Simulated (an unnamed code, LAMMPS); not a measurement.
## Li+ BF4- in ethyl methyl carbonate and dimethoxyethane at 350 K (190 atoms): a reference run and its variants

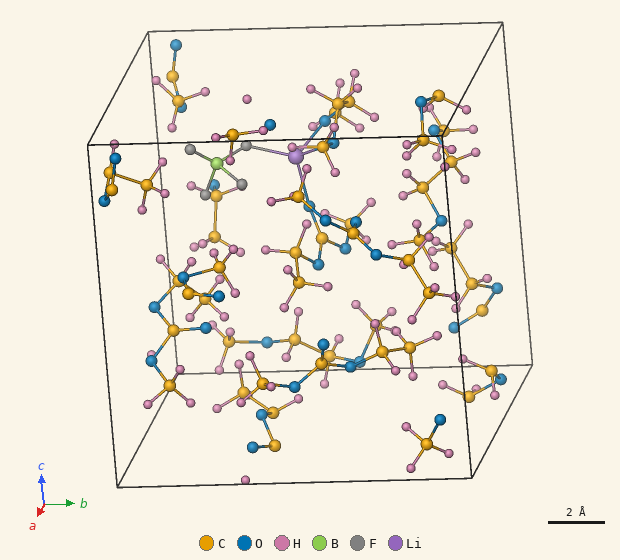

The cell (carbon orange, oxygen blue, hydrogen pink, boron green, fluorine grey, lithium purple). Bonds to atoms that aren't drawn are left out. Some periodic images of atoms are drawn too.

Density of this cell: 0.997 g/cm³. The cell holds 190 atoms: 48 C, 32 O, 104 H, 1 B, 4 F and 1 Li. Its edges and angles: a = 12.894 Å, b = 12.894 Å, c = 12.894 Å, α = 90.0°, β = 90.0°, γ = 90.0°. 8 ethyl methyl carbonate, 4 dimethoxyethane, 1 Li+, 1 BF4- placed at random, at 0.997 g/cm³; overlaps pushed apart, then 10 ps at 550 K with stiff harmonic cages for PF6 and BF4 with UFF radii; Joung-Cheatham ions (J. Phys. Chem. B 112, 9020 (2008)); MMFF94 bonds, angles, torsions, charges and radii (Halgren, J. Comput. Chem. 17, 490 (1996)) in harmonic and 12-6 forms; charges of ions scaled by 0.8. Snapshot after 30 ps at 350 K and fixed volume.

Geometry: as built.

Reference run: Kohn-Sham DFT, PBE+D4, PAW (set soft_2), plane waves (unnamed code), cutoff 420 eV, Γ point, fixed occupations.

| Quantity | Value |
| --- | --- |
| r.m.s. force component | 1.006 eV/Å |
| pressure | 1.584 GPa |
| gap (highest filled to lowest empty level) | 4.523 eV |
| SCF cycles | 10 |
| time | 13 s on 8 threads of Intel Xeon Platinum 8488C (Sapphire Rapids), shared host |

**Question.** The same geometry is run again with each of these changes. How far do the results move, and how long does each run take?
- r2SCAN+rVV10 (500 eV)
- functional HSE06+D4
- cutoff 350 eV

Differences are against the plane-wave reference (Kohn-Sham DFT, PBE+D4, PAW (set soft_2), plane waves), whose r.m.s. force component is 1.01 eV/Å. Energies are set beside the reference only for runs with its functional, potentials and electron count. The program adds a Pulay correction for the finite basis to its stress, so pressure follows the cutoff otherwise than in a code without one. Times are for 8 threads of Intel Xeon Platinum 8488C (Sapphire Rapids), shared host. The reference's time includes grids, which some other runs skip.

```csv
run,"Δ force, r.m.s. (meV/Å)",share of r.m.s. force (%),Δ energy (meV/atom),Δ pressure (GPa),Δ gap (eV),cycles,time,host memory (GiB)
reference,-,-,-,-,-,10,13 s,3.1
r2SCAN+rVV10 (500 eV),161,16.0,-,-1.70,0.528,11,97 s,7.9
functional HSE06+D4,276,27.4,-,-2.49,1.58,17,2.9 min,7.6
cutoff 350 eV,25.1,2.49,29.7,0.156,-0.0038,10,11 s,2.4
```

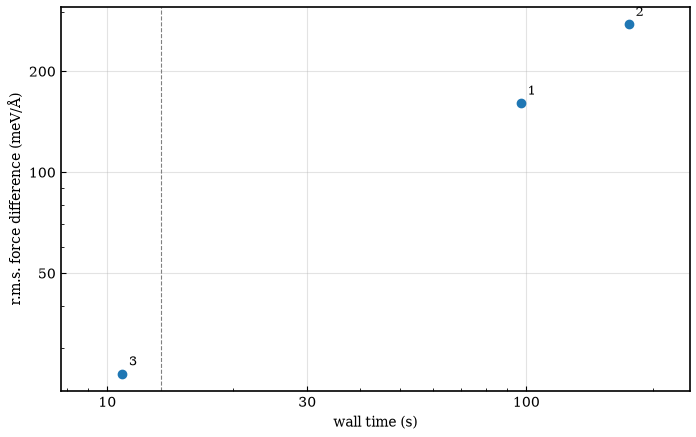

Force difference from the reference against wall time; the dashed line marks the reference's time. Points: 1 r2SCAN+rVV10 (500 eV); 2 functional HSE06+D4; 3 cutoff 350 eV.

Among the changes of functional, dispersion, potentials or spin set against this reference, functional HSE06+D4 moves the forces most, by 276 meV/Å r.m.s. (27 %). The setting cutoff 350 eV changes forces by 25 meV/Å r.m.s. The gap changes by +1.58 eV with HSE06 (besides, the parameters of the dispersion term change with the functional). 

[Logs are printed without paths, hosts, clocks, repeated set-up lines and the standing remarks that a program may print on its own settings, such as how far it seeks lower states.]

[Hosts, paths, dates, database ids (printed as entryN), source tags and the programs' standing remarks are cut or masked in the printed files.]

[The MMFF94 radii named for the starting cell were scaled by 0.96; in molecules described by MMFF94, hydrogen bound to N, O or S took a small fixed 12-6 site in their place.]
